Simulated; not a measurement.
# Which axis? Three views of CaNi₅

CaNi₅ in the hexagonal space group P6/mmm, with a = 4.885 Å and c = 3.890 Å. Cell and atoms were relaxed with r²SCAN.

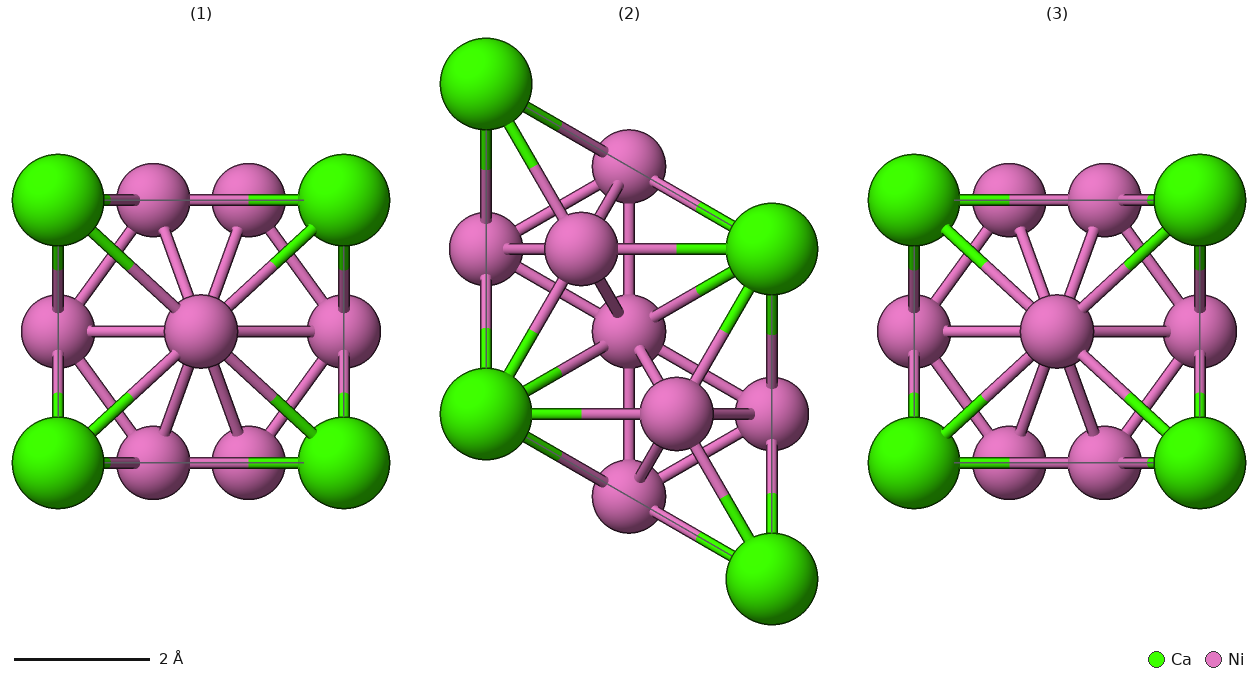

## Read from the plot

1. Which panel looks down c?

## Answers

1. Panel (2). Down c the outline of a hexagonal cell is a rhombus with angles of 60° and 120°, 4.89 Å on a side. The other two show rectangles of 4.23 by 3.89 Å, since a and b make an angle of 120° and so one of them is seen foreshortened.

Atoms that lie behind one another merge in such a view: the 17 balls drawn show at 11 places down a, 11 places down b and 11 places down c.

The run says nothing on whether this crystal structure is the stable one.

The run (cell relaxation, r2SCAN, spin-polarised, CaNi5, 6 atoms, k-mesh 9×9×10, cutoff 500 eV) took 2.6 min on 4 threads of Arm Neoverse V1, shared host.
